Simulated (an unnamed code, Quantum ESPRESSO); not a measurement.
# KI (Fm-3m): third-order response, part 3 of 3

Which lines does KI (Fm-3m) show in Raman and infrared spectra?

Quantum ESPRESSO 8.0 development, patched; DFT LDA, scalar-relativistic, plane waves, PseudoDojo norm-conserving pseudopotentials.

So far. Step 5 (Linear response at Γ): The acoustic modes at Γ come out as far as 0.5 cm⁻¹ from zero, where they should vanish, a small numerical error; the Born charges miss their sum rule by 0.0011 e, which is good. Step 6 (Zone-centre analysis): The rule moves no optical mode by more than 0.1 cm⁻¹. The relaxed cell has a = 6.817 Å (conventional setting).

## (8) Sum rules set otherwise (asr no)

Without the rule the raw error of the acoustic modes shows.

dynmat.in reads:

```
 &input
    fildyn='g.dyn',
    asr='no',
    fileig='dynmat.eig',
    lperm=.true.,
 /
```

Run with:

```
> dynmat.x -in dynmat.in > dynmat.out
```

The log of the run:

```text
[banner, memory and clock lines left out]
Program DYNMAT v.8.0dev

     Reading Dynamical Matrix from file g.dyn
     ...Force constants read
     ...epsilon and Z* read
     ...Raman cross sections read
     A direction for q was not specified:TO-LO splitting will be absent

     Polarizability (A^3 units)
     multiply by 0.585176 for Clausius-Mossotti correction (not under assume_isolated = 'mt')
        13.403511   -0.000000   -0.000000
        -0.000000   13.403511    0.000000
        -0.000000    0.000000   13.403511

     IR activities are in (D/A)^2/amu units

# mode   [cm-1]    [THz]      IR
    1      0.53    0.0158    0.0000
    2      0.53    0.0158    0.0000
    3      0.53    0.0158    0.0000
    4    114.79    3.4413    0.9451
    5    114.79    3.4413    0.9451
    6    114.79    3.4413    0.9451

Electronic dielectric permittivity tensor (relative, adimensional)
         3.126665   -0.000000   -0.000000
        -0.000000    3.126665    0.000000
        -0.000000    0.000000    3.126665

 ... with zone-center polar mode contributions
         5.058330    0.000000    0.000000
         0.000000    5.058330    0.000000
         0.000000    0.000000    5.058330
```

Read from the output:

```yaml
mean_static_dielectric_constant: 5.058
```

Zone-centre frequencies as printed; negative means imaginary. Modes:

| mode | frequency (cm⁻¹) |
| --- | --- |
| 1 | 0.53 |
| 2 | 0.53 |
| 3 | 0.53 |
| 4 | 114.8 |
| 5 | 114.8 |
| 6 | 114.8 |

Against the first rule no mode moves by more than 0.6 cm⁻¹.

## (9) The LO-TO splitting (1 0 0)

A longitudinal polar mode sets up a macroscopic field that stiffens it; the term hangs on the direction from which q goes to zero.

dynmat.in reads:

```
 &input
    fildyn='g.dyn',
    asr='simple',
    fileig='dynmat.eig',
    q(1)=1.0,
    q(2)=0.0,
    q(3)=0.0,
 /
```

Run with:

```
> dynmat.x -in dynmat.in > dynmat.out
```

The log of the run:

```text
[banner, memory and clock lines left out]
Program DYNMAT v.8.0dev

     Reading Dynamical Matrix from file g.dyn
     ...Force constants read
     ...epsilon and Z* read
     ...Raman cross sections read

     Polarizability (A^3 units)
     multiply by 0.585176 for Clausius-Mossotti correction (not under assume_isolated = 'mt')
        13.403511   -0.000000   -0.000000
        -0.000000   13.403511    0.000000
        -0.000000    0.000000   13.403511

     IR activities are in (D/A)^2/amu units

# mode   [cm-1]    [THz]      IR
    1     -0.00   -0.0000    0.0000
    2     -0.00   -0.0000    0.0000
    3      0.00    0.0000    0.0000
    4    114.78    3.4412    0.9456
    5    114.78    3.4412    0.9456
    6    146.01    4.3774    0.9456
```

This step gave:

```yaml
highest_mode_moved_by_the_lo_to_term: 146.0 cm⁻¹
```

Zone-centre frequencies as printed; negative means imaginary. Modes:

| mode | frequency (cm⁻¹) |
| --- | --- |
| 1 | 0 |
| 2 | 0 |
| 3 | 0 |
| 4 | 114.8 |
| 5 | 114.8 |
| 6 | 146 |

The field moves one mode, from 115 to 146 cm⁻¹; the others stay.

## (10) The same in the unnamed code

The same cell goes through another code at the same cutoff. The files are of one family, but the unnamed code's library holds files of its own making for some heavy elements, so those for I may differ. Its k mesh is centred on Γ.

This step: DFT LDA, scalar-relativistic, plane waves, norm-conserving pseudopotentials of its library (PseudoDojo's, some remade) (unnamed code).

input.yaml reads:

```yaml
crystal:
  lattice:
    - [-3.4085250211, 0.0, 3.4085250211]
    - [0.0, 3.4085250211, 3.4085250211]
    - [-3.4085250211, 3.4085250211, 0.0]
  atoms:
    - { symbol: K, position: [0.0, 0.0, 0.0] }
    - { symbol: I, position: [0.5, 0.5, 0.5] }
kpoints:
  mp_grid: { grid: [6, 6, 6] }
hamiltonian:
  xc: lda
  pseudopotentials: { kind: nc, accuracy: standard }
scf:
  occupations: { method: fixed }
output:
  eigenvalues: true
basis:
  ecutwfc: 979.61
phonons:
  method: dfpt
  dielectric: true
  rigid_motions: translations
  raman: true
```

Run with:

```
> dft run input.yaml --threads 2 --pin off --max-ram 4096MiB --backend cpu --events-out ev --progress --plain --runs-dir out
```

The log of the run:

```text
Engine: dft, x86_64-unknown-linux-gnu
Pseudopotentials: kind: nc
Pseudopotential: K, nc, valence charge 9, recommended cutoff 979.609905 eV (normal), K.nc.paw (PseudoDojo's, or run here from an input of PseudoDojo's; its table is named by hamiltonian.pseudopotentials.accuracy)
Pseudopotential: I, nc, valence charge 7, recommended cutoff 952.398519 eV (normal), I.nc.paw (PseudoDojo's, or run here from an input of PseudoDojo's; its table is named by hamiltonian.pseudopotentials.accuracy)
Functional definition: SPW92
  exchange = slater_x
  correlation = pw_c
Crystal: 2 atoms, lattice volume = 79.201 Å³
Basis set: ecut = 979.61 eV, 5577 PW (Γ), exchange–correlation on 100×100×100 points (8 copies of the dense FFT grid, shifted against one another)
Bands: 12, of which v1, the nominal top of the filled ones, is band 8 counted from 1 (7 counted from 0)
Symmetry: 48 space group operations
k-points: 30 of 216 (irreducible under 8 space group operations, time reversal used)
Non-local potential: K, projectors of the file, l = 0: 2, l = 1: 2, l = 2: 2
Non-local potential: I, projectors of the file, l = 0: 2, l = 1: 2, l = 2: 2, l = 3: 2
Initial density: superposition of atomic densities (chi_scale 0.1, normalization cell, long waves kept (reshape's long-wave potential 0.00 eV rms))
Initial wavefunctions: pseudopotential atomic-orbital guess
Functional: x = slater, c = lda
SCF iter   1: F=—  HF=-1171.863225 eV  |F-HF|=—  |Δ(HF+E_count)|=         —  Δρ=2.83e-2  dr2=1.08e0  ethr=3.10e-3  ⟨swp⟩=6.7  Hψ=2472  notcnv=0  defer=51
preconditioner: auto → none  [insulator: Δε(μ)=3.264 eV  Ē_g=13.958 eV  n_scr=14 (ndim 8)  ℏωp=15.6 eV  f_vac=0.000  ε∞_Penn≈2.3]
SCF iter   2: F=—  HF=-1171.352059 eV  |F-HF|=—  |Δ(HF+E_count)|=   5.11e-1  Δρ=5.86e-3  dr2=3.97e-2  ethr=3.10e-3  ⟨swp⟩=3.7  Hψ=1111  notcnv=0  defer=54
SCF iter   3: F=—  HF=-1171.340716 eV  |F-HF|=—  |Δ(HF+E_count)|=   1.13e-2  Δρ=2.84e-3  dr2=5.44e-3  ethr=2.48e-4  ⟨swp⟩=4.0  Hψ=691  notcnv=0  defer=56
SCF iter   4: F=—  HF=-1171.339745 eV  |F-HF|=—  |Δ(HF+E_count)|=   9.71e-4  Δρ=3.17e-4  dr2=1.39e-4  ethr=3.40e-5  ⟨swp⟩=3.4  Hψ=482  notcnv=0  defer=59
SCF iter   5: F=—  HF=-1171.339771 eV  |F-HF|=—  |Δ(HF+E_count)|=   2.61e-5  Δρ=6.88e-5  dr2=4.93e-6  ethr=8.67e-7  ⟨swp⟩=3.2  Hψ=674  notcnv=0  defer=58
SCF iter   6: F=—  HF=-1171.339767 eV  |F-HF|=—  |Δ(HF+E_count)|=   3.76e-6  Δρ=2.43e-5  dr2=7.59e-7  ethr=3.08e-8  ⟨swp⟩=2.1  Hψ=580  notcnv=0  defer=58
SCF iter   7: F=—  HF=-1171.339748 eV  |F-HF|=—  |Δ(HF+E_count)|=   1.94e-5  Δρ=6.39e-6  dr2=5.48e-8  ethr=4.75e-9  ⟨swp⟩=2.4  Hψ=564  notcnv=0  defer=52
SCF iter   8: F=—  HF=-1171.339748 eV  |F-HF|=—  |Δ(HF+E_count)|=   2.40e-8  Δρ=1.15e-6  dr2=1.17e-9  ethr=3.42e-10  ⟨swp⟩=2.4  Hψ=604  notcnv=0  defer=52
SCF iter   9: F=-1171.339748 eV  HF=-1171.339748 eV  |F-HF|=2.27e-12  |Δ(HF+E_count)|=  3.32e-10  Δρ=8.83e-8  dr2=4.11e-12  ethr=1.00e-12  ⟨swp⟩=16.1  Hψ=3871  notcnv=0
SCF 1 converged in 9 iterations: F = -1171.339748 eV  dr2 = 4.11e-12
NSCF: frozen V_eff on 3 k-points
DFPT response loops at Γ: preconditioner auto → none (the input reference at scf.mixing.eps_inf says where Resta's filter doesn't serve); β = 0.50; Broyden in place of MSR1
── the response to a field inside a basis, on 8×8×8 k-points: an SCF that follows is theirs, and a resumed run solves both again ──
Bands: 9, of which v1, the nominal top of the filled ones, is band 8 counted from 1 (7 counted from 0)
k-points: 60 of 512 (irreducible under 12 space group operations)
Initial density: handed on by an earlier stage of this run
Initial wavefunctions: pseudopotential atomic-orbital guess (no wavefunctions were taken with the density)
Eigensolver: Dense (60 Hₖ)
SCF iter   1: F=—  HF=-1171.337909 eV  |F-HF|=—  |Δ(HF+E_count)|=         —  Δρ=4.22e-5  dr2=2.29e-7  ethr=1.00e-1
preconditioner: auto → none  [insulator: Δε(μ)=4.010 eV  Ē_g=12.286 eV  n_scr=14 (ndim 8)  ℏωp=15.6 eV  f_vac=0.010  ε∞_Penn≈2.6]
SCF iter   2: F=—  HF=-1171.337909 eV  |F-HF|=—  |Δ(HF+E_count)|=   1.89e-7  Δρ=2.08e-5  dr2=4.96e-8  ethr=1.43e-9
SCF iter   3: F=—  HF=-1171.337909 eV  |F-HF|=—  |Δ(HF+E_count)|=   7.06e-8  Δρ=2.55e-6  dr2=2.70e-9  ethr=3.10e-10
SCF iter   4: F=-1171.337909 eV  HF=-1171.337909 eV  |F-HF|=2.27e-12  |Δ(HF+E_count)|=  7.19e-11  Δρ=1.12e-7  dr2=5.23e-12  ethr=1.69e-11
SCF 1 converged in 4 iterations: F = -1171.337909 eV  dr2 = 5.23e-12
DFPT response loops at Γ: mixed as the last ones told, above
DFPT response loops at Γ: mixed as the last ones told, above
SCF converged after 9 iterations
Free energy (F): -1171.339748 eV
Harris-Foulkes:  -1171.339748 eV  (|F-HF|=2.27e-12)
Internal energy: -1171.339748 eV  (E = F + TS)
E sigma→0 (E₀):  -1171.339748 eV
Fermi energy:    1.911776 eV
--- Per-component energies (eV) ---
  E_band       = -121.569362
  E_kinetic    = 366.552351
  E_local      = -902.493494  (includes V_loc(G=0)·N_el)
  E_nonlocal   = 172.313143
  E_hartree    = 245.115003
  E_xc         = -278.311888
  E_vxc        = -248.171368  (∫ρ·V_xc dr)
  E_ewald      = -774.514863
  E_smearing   = -0.000000  (= −TS)
  E_closure    = 0.000000  (closes the sum)
  Σ components = -1171.339748   (vs F -1171.339748, Δ=0.00e0)
--- Band table (eV; the first three rows and the last of 30) ---
  k-point 0: bands = [... 4 lower, -8.8883, 1.9118, 1.9118, 1.9118, 5.7782, 8.1471, 8.1471, 8.1471]
  k-point 1: bands = [... 4 lower, -8.7425, 1.3720, 1.7863, 1.7863, 6.4827, 8.0960, 8.4725, 8.4725]
  k-point 2: bands = [... 4 lower, -8.4992, 0.5814, 1.5589, 1.5589, 7.1344, 8.9700, 9.2803, 9.2803]
  k-point 29: bands = [... 4 lower, -8.6941, 0.7031, 1.4697, 1.4697, 6.4110, 7.6537, 9.9768, 10.7584]
--- Phonons (Γ-DFPT): 2 representative perturbations + reference, on 30 of 216 k-points (Σ response iterations 7) ---
  k mesh reduced under 8 symmetry operations, with k and −k counted as one. Each operation leaves every solved perturbation unchanged. A smaller set is not considered because the run solves the response to a homogeneous field
  ASR residual: 2.369e-4 → 0.000e0 eV/Å²; symmetrization residual: 1.486e-6 eV/Å²
  ASR residual per site (eV/Å²): 2.37e-4 2.53e-5
  Γ frequencies (cm⁻¹): 0.00 0.00 0.00 114.71 114.71 114.71
  ε∞ (high-frequency dielectric tensor):
        3.124555    -0.000000    -0.000000
       -0.000000     3.124555     0.000000
       -0.000000     0.000000     3.124555
  ε⁰ (static dielectric tensor: ions relaxed, cell fixed):
        5.056308    -0.000000    -0.000000
       -0.000000     5.056308     0.000000
       -0.000000     0.000000     5.056308
  ε⁰ − ε∞ (ionic part):
        1.931753     0.000000    -0.000000
        0.000000     1.931753     0.000000
       -0.000000     0.000000     1.931753
  softest optical mode at Γ: 114.71 cm⁻¹; the repairs (sum rule, projections) moved no ω² at Γ by more than (1.31 cm⁻¹)²
  Born effective charges Z* (e; rows j = field, columns β = displacement):
    site 0:
         1.10587    0.00000    0.00000
        -0.00000    1.10587   -0.00000
        -0.00000    0.00000    1.10587
    site 1:
        -1.10587   -0.00000   -0.00000
         0.00000   -1.10587    0.00000
         0.00000   -0.00000   -1.10587
  Z* charge neutrality: 5.127e-4 e pre-enforcement
  solved inside a basis spanned on kpoints, on 8×8×8 k-points: ε∞ is read to err by 6.4e-3, Z* by 9.7e-3 e (field_mesh: kpoints solves on kpoints); Z* is corrected for what the basis lacks
  Raman tensors (in the event stream and the table raman_tensors.tsv): an entry may err by 1.1e-3 Å², one of the second-order susceptibility by 7.5e-20 pm/V (basis, points and sum rule); their sum over the sites missed zero by 1.228e-20 Å² ahead of its enforcement
  optical modes at Γ without the LO–TO term, one row a degenerate level:
      ω (cm⁻¹)  modes    IR ((D/Å)²/amu)  static Raman (Å⁴/amu)  depolarisation
        114.71      3             2.8318                 0.0000               —
  optical modes at Γ + LO–TO along q̂ = [1.0000, 0.0000, 0.0000]:
      ω (cm⁻¹)  modes    IR ((D/Å)²/amu)  static Raman (Å⁴/amu)  depolarisation
        114.71      2             1.8879                 0.0000               —
        145.93      1             0.9439                 0.0000               —
  optical modes at Γ + LO–TO along q̂ = [0.0000, 1.0000, 0.0000]:
      ω (cm⁻¹)  modes    IR ((D/Å)²/amu)  static Raman (Å⁴/amu)  depolarisation
        114.71      2             1.8879                 0.0000               —
        145.93      1             0.9439                 0.0000               —
  optical modes at Γ + LO–TO along q̂ = [0.0000, 0.0000, 1.0000]:
      ω (cm⁻¹)  modes    IR ((D/Å)²/amu)  static Raman (Å⁴/amu)  depolarisation
        114.71      2             1.8879                 0.0000               —
        145.93      1             0.9439                 0.0000               —
```

Run time: 2.3 min. Hardware: 2 threads; peak memory 1.1 GiB; 4.5 min of CPU time.

Numbers from this step:

```yaml
sum_rule_residual_before_enforcement: 2.37e-4 eV/Å²
miss_of_the_charge_sum_rule: 5.13e-4 e
estimated_error_of_the_dielectric_tensor: 0.006440
estimated_error_of_the_born_charges: 0.009723 e
highest_optical_zone_centre_mode_no_lo_to_term: 114.7 cm⁻¹
lowest_optical_zone_centre_mode: 114.7 cm⁻¹
mean_high_frequency_dielectric_constant: 3.125
largest_born_charge_in_size_third_of_the_trace: 1.106 e
mean_static_dielectric_constant: 5.056
highest_mode_moved_by_the_lo_to_term: 145.9 cm⁻¹
```

Transverse modes. Infrared lines, with heights relative to the strongest:

| position (cm⁻¹) | label | IR intensity ((D/Å)²/amu), degenerate modes summed, relative |
| --- | --- | --- |
| 115 | T1u | 100 |

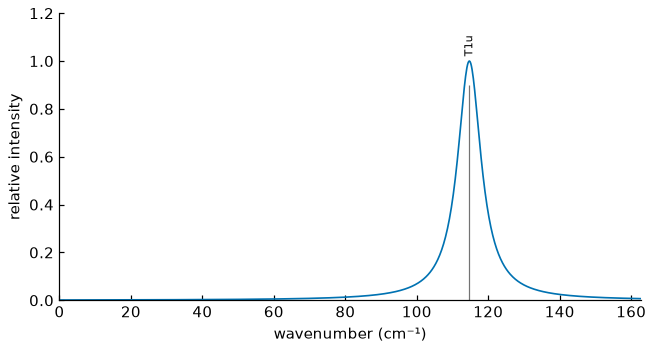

The infrared spectrum, broadened with Lorentzians of width 8 cm⁻¹; bars mark the lines.

## (11) Side by side: QE PseudoDojo and the unnamed code, library NC

Worked out from the results:

| Property | Result |
| --- | --- |
| root-mean-square difference | 0.07 cm⁻¹ |
| largest difference | 0.07 cm⁻¹ |

Frequencies side by side, by row:

| q (reciprocal lattice) | mode | QE PseudoDojo (cm⁻¹) | unnamed code, library NC (cm⁻¹) |
| --- | --- | --- | --- |
| 0 0 0 | 1 | 0 | 0 |
| 0 0 0 | 2 | 0 | 0 |
| 0 0 0 | 3 | 0 | 0 |
| 0 0 0 | 4 | 114.8 | 114.7 |
| 0 0 0 | 5 | 114.8 | 114.7 |
| 0 0 0 | 6 | 114.8 | 114.7 |

The two runs side by side. Further quantities:

| quantity | QE PseudoDojo | unnamed code, library NC |
| --- | --- | --- |
| mean ε∞ | 3.127 | 3.125 |
| largest Born charge in size (e; the first before, the second after the charge sum rule) | 1.107 | 1.106 |
| summed IR intensity ((D/Å)²/amu) | 2.837 | 2.832 |

At the zone centre the largest difference (acoustic modes at Γ apart) is 0.06 % of the highest mode.

## (12) Results

```
space group after relaxation                                           : Fm-3m
volume per atom                                                        : 39.6 Å³
gap on the k-mesh                                                      : 3.87 eV
highest optical zone-centre mode (no LO-TO term)                       : 114.8 cm⁻¹
highest mode moved by the LO-TO term                                   : 146.0 cm⁻¹
mean high-frequency dielectric constant                                : 3.13
largest Born charge in size (third of the trace)                       : 1.11 e
mean static dielectric constant                                        : 5.06
imaginary optical modes at the zone centre (no q mesh in this session) : none
largest difference from the unnamed code, library NC                             : 0.07 cm⁻¹
```

In words: No mode is Raman active in this structure; the strongest infrared line lies at 115 cm⁻¹. At the LDA level the optical modes of KI (Fm-3m) at the zone centre (no LO-TO term) lie at 115 cm⁻¹. Along the directions run, the highest mode that the macroscopic field moves lies at 146 cm⁻¹. Lattice motion raises the mean dielectric constant from 3.127 to 5.059. The Born charge of I is -1.107 e against a formal charge of -1, somewhat above it. The Lyddane-Sachs-Teller relation holds: (ωLO/ωTO)² is 1.62 and ε₀/ε∞ is 1.62. QE PseudoDojo and the unnamed code, library NC agree to 0.07 cm⁻¹ (0.06 % of the highest mode compared) on all solved modes but the acoustic ones at Γ, without the LO-TO term. These are harmonic frequencies at zero temperature: anharmonic shifts and linewidths and thermal expansion are left out. Spin-orbit coupling is left out, which can matter for the heavy elements here. The build is a development version in which the Raman tensors of release 7.5 are mended; dynmat.x leaves out the electro-optic term of LO lines.

[Host names and launcher messages were left out of these logs when they were recorded.]

[Logs are printed without paths, hosts, clocks, repeated set-up lines and the standing remarks that a program may print on its own settings, such as how far it seeks lower states.]

[Hosts, paths, dates, database ids (printed as entryN), source tags and the programs' standing remarks are cut or masked in the printed files.]
